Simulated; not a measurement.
# BaC₂: Seebeck coefficient of electrons by PBEsol, r²SCAN and LDA

BaC₂ in the trigonal space group R3̄m, a = 5.083 Å and c = 7.362 Å. The same cell, computed in the unnamed code with PBEsol, r²SCAN and LDA; rigid bands, constant relaxation time.

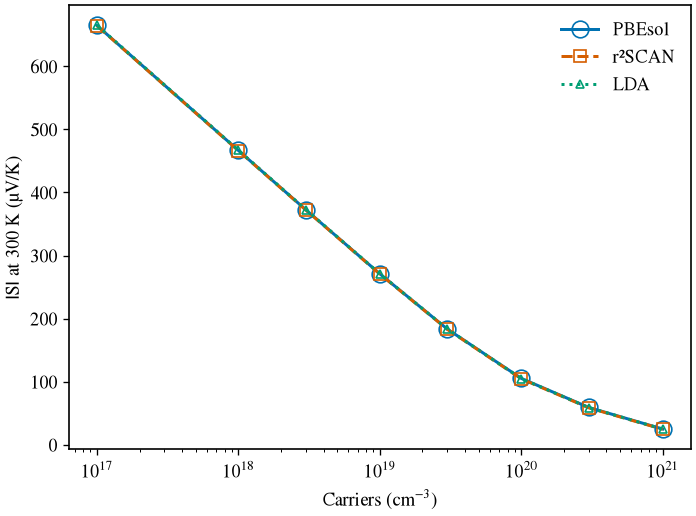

| functional | gap (eV) | |S| at 10²⁰ cm⁻³ (µV/K) |
| --- | --- | --- |
| PBEsol | 1.18 | 105 |
| r²SCAN | 1.65 | 105 |
| LDA | 1.14 | 105 |

The gap ranges from 1.14 to 1.65 eV, but |S| of electrons at 10²⁰ cm⁻³ differs by less than 1 µV/K: with one kind of carrier S depends on the shape of its own band edge, not on the gap. Whether BaC₂ takes this structure at room conditions isn't tested here.

Wall times in the study that this comes from, which may hold more runs than are used here (unnamed code, BaC2, 3 atoms), all on 2 threads of Arm Neoverse V2, shared host:

| run | level | k-mesh | cutoff | dense mesh | runs | wall time |
| --- | --- | --- | --- | --- | --- | --- |
| SCF | PBEsol | 6×6×6 | 420 eV | – | 1 | 1.4 s |
| cell relaxation | PBEsol | 9×9×9 | 420 eV | – | 2 | 7.7 to 20 s each |
| SCF, dense-mesh levels and bands, from a saved state | PBEsol | 9×9×9 | 420 eV | 18×18×18 | 1 | 11 s |
| SCF and states at listed k-points, from a saved state | PBEsol | 9×9×9 | 420 eV | – | 1 | 4.1 s |
| SCF | r2SCAN | 9×9×9 | 500 eV | – | 2 | 5.9 to 7.1 s each |
| SCF, dense-mesh levels and bands, from a saved state | r2SCAN | 9×9×9 | 500 eV | 18×18×18 | 1 | 22 s |
| SCF and states at listed k-points, from a saved state | r2SCAN | 9×9×9 | 500 eV | – | 1 | 7.8 s |
| SCF | LDA | 9×9×9 | 420 eV | – | 1 | 2.3 s |
| SCF, dense-mesh levels and bands, from a saved state | LDA | 9×9×9 | 420 eV | 18×18×18 | 1 | 11 s |
| SCF and states at listed k-points, from a saved state | LDA | 9×9×9 | 420 eV | – | 1 | 3.7 s |
